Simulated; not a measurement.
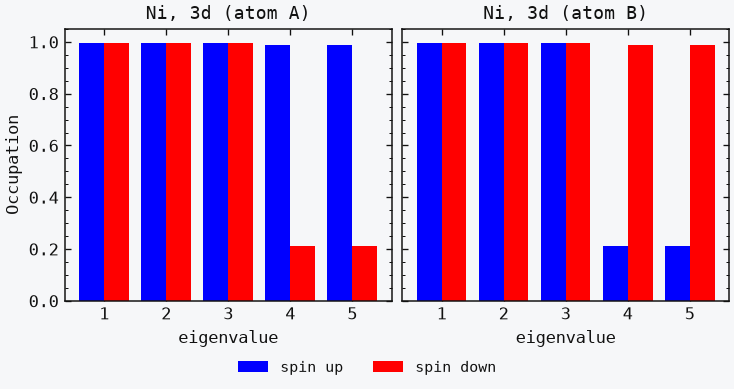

Eigenvalues of the local occupation matrix of the d shell, one panel for each unlike atom (Löwdin-orthogonalised atomic projectors).

Structure: NiO, space group Fm-3m (No. 225), 4 atoms in the cell, NiO type.

Method: DFT LDA+U, scalar-relativistic, plane waves, PAW, Ueff = 4.2 eV on Ni d, spin-polarised, 10×10×10 k mesh, 420 eV cutoff, Gaussian smearing of 0.05 eV.

> What configuration do these occupations show?

Counting eigenvalues over 0.6 as filled, Ni (atom A) has 8 filled d states (d⁸), 5 up and 3 down; the eigenvalues sum to 8.4; Ni (atom B) has 8 filled d states (d⁸), 3 up and 5 down; the eigenvalues sum to 8.4. The small eigenvalues come from mixing with neighbours' orbitals.

The cell is at −12 GPa in this functional. Open shells can settle in several states, and this one need not be the lowest.

The run behind this (4 atoms in its input, 2 SCF iterations) took 16 s of wall time on 4 threads of Arm Neoverse V2, with a peak memory of 0.73 GiB. The host was shared, and the program was a development build.
